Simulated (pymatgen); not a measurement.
# Al₈Cr₅ seen with X-rays and with neutrons

Al₈Cr₅, trigonal, space group R3m (No. 160), with a = 12.718 Å and c = 7.937 Å. Both patterns were computed from this one structure by kinematic theory, for Mo Kα radiation (0.7107 Å) and neutrons of 1.909 Å (nuclear scattering alone). The axis d doesn’t depend on the wavelength, so lines of the same planes stand at the same place.

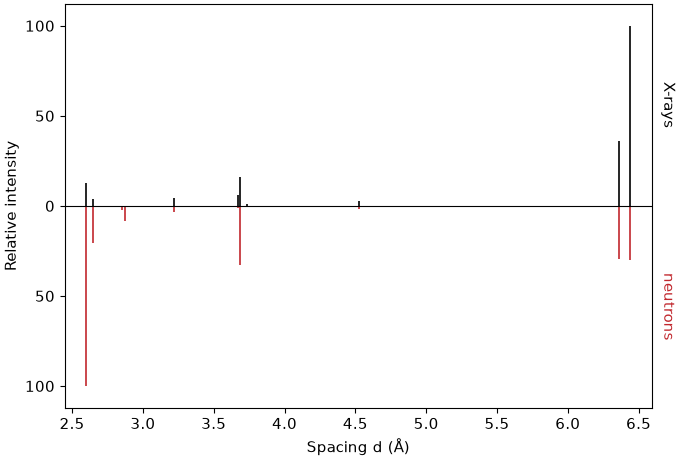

In the range that both cover, (101) (d = 6.439 Å) is the strongest line with X-rays and (401) (d = 2.602 Å) with neutrons. (401) goes from 13 % with X-rays to 100 % with neutrons. (101) goes from 100 % with X-rays to 30 % with neutrons. X-rays scatter from electrons, so Cr with 24 of them outweighs Al with 13, and the atoms' scattering falls off towards small d. Neutrons scatter from nuclei, without such a fall-off, and with scattering lengths that have nothing to do with the number of electrons: 3.6 fm for Cr and 3.4 fm for Al. The X-ray pattern was computed with B factors of 1.2 to 1.6 Å², the neutron pattern with B factors of 1.2 to 1.9 Å². Both patterns are scaled to their strongest line in the range shown; lines under about 1 % are missing.

Wall times of the underlying runs (pymatgen, Al8Cr5), all on 1 thread of Arm Neoverse V1, shared host:

| run | wall time |
| --- | --- |
| X-ray powder pattern | 1.5 s |
| neutron powder pattern | 1.5 s |
